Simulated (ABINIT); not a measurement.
Two runs on BN (R3m).

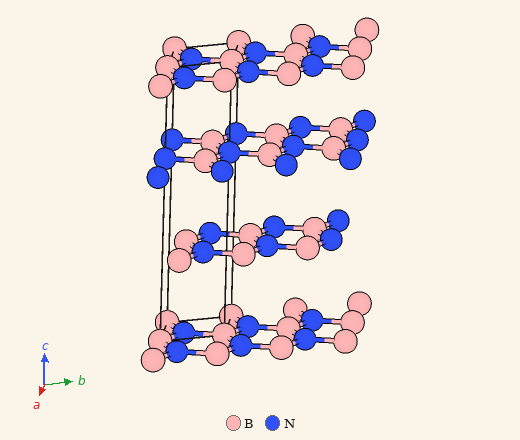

The structure (boron pink, nitrogen blue). Bonds to atoms that aren't drawn are left out. 2×3×1 conventional cells are drawn. Some periodic images of atoms are drawn too.

The structure is trigonal, space group R3m (No. 160). Conventional cell: a = 2.502 Å, b = 2.502 Å, c = 10.119 Å, α = 90.00°, β = 90.00°, γ = 120.00°. Nearest to B lie 3 N at 1.44 Å. Nearest to N lie 3 B at 1.44 Å. Farther neighbours and most contacts between anions are not listed.

```xyz
2
Lattice="1.2511 0.7223 3.3729 -1.2511 0.7223 3.3729 0.0000 -1.4447 3.3729" Properties=species:S:1:pos:R:3 pbc="T T T"
B     0.0000    0.0000   10.1155
N     0.0000    0.0000    3.3672
```

The cell and positions are those that the Materials Project relaxed with its own functionals (PBE, PBE+U or r2SCAN), kept fixed. This is not the form that BN usually takes at ambient conditions.

The first (ABINIT, G0W0 on LDA, norm-conserving files, 6×6×6 mesh, 104 bands, screening to 244.9 eV, Godby-Needs plasmon pole) moved the gap on the mesh from 4.13 eV to 5.89 eV.

**Question.** What gap does the second give (ABINIT, G0W0 on LDA, norm-conserving files, 6×6×6 mesh, 104 bands, screening to 244.9 eV, contour deformation)?

5.96 eV, that is +0.07 eV from the first. These two treatments agree here; that need not hold for other pole counts or grids.

A denser mesh or path gives a starting gap of 4.08 eV: the GW mesh misses a band edge, so its gaps are not the fundamental one.

Wall times in the study that this comes from, which may hold more runs than are used here (ABINIT, LDA, BN, 2 atoms, cutoff 36 Ha), all on 4 MPI ranks of Arm Neoverse V2, shared host:

| run | k-mesh | bands | screening cutoff | frequencies | wall time |
| --- | --- | --- | --- | --- | --- |
| SCF | 10×10×10 | – | – | – | 16 s |
| states at fixed density | 6×6×6 | 112 | – | – | 21 s |
| screening | 6×6×6 | 104 | 9 Ha | plasmon pole | 2 min |
| G0W0 self-energy | 6×6×6 | 104 | 9 Ha | plasmon pole | 15 min |
| screening | 6×6×6 | 104 | 9 Ha | – | 8.3 min |
| G0W0 self-energy | 6×6×6 | 104 | 9 Ha | contour deformation | 12 min |

Each time is that of one step. Some steps read the files of earlier runs, which need not all be listed here.

[Paths, hosts, dates, memory and timing lines, banners, echoed tables and standing remarks are left out of the program output.]

[Logs are printed without paths, hosts, clocks, repeated set-up lines and the standing remarks that a program may print on its own settings, such as how far it seeks lower states.]

[Runs of the session that timed out or met a known fault of the program may be left out.]

[Hosts, paths, dates, database ids (printed as entryN), source tags and the programs' standing remarks are cut or masked in the printed files.]

[G0W0 gaps are taken among the corrected bands and points alone; a level outside them can change the order at an edge.]

[Where the unnamed code stands beside ABINIT at settings called matched, ABINIT's density can come from a denser mesh and the files from another edition; pairs whose starting gaps differed by over 0.03 eV were left out, so agreement reads better than it is.]
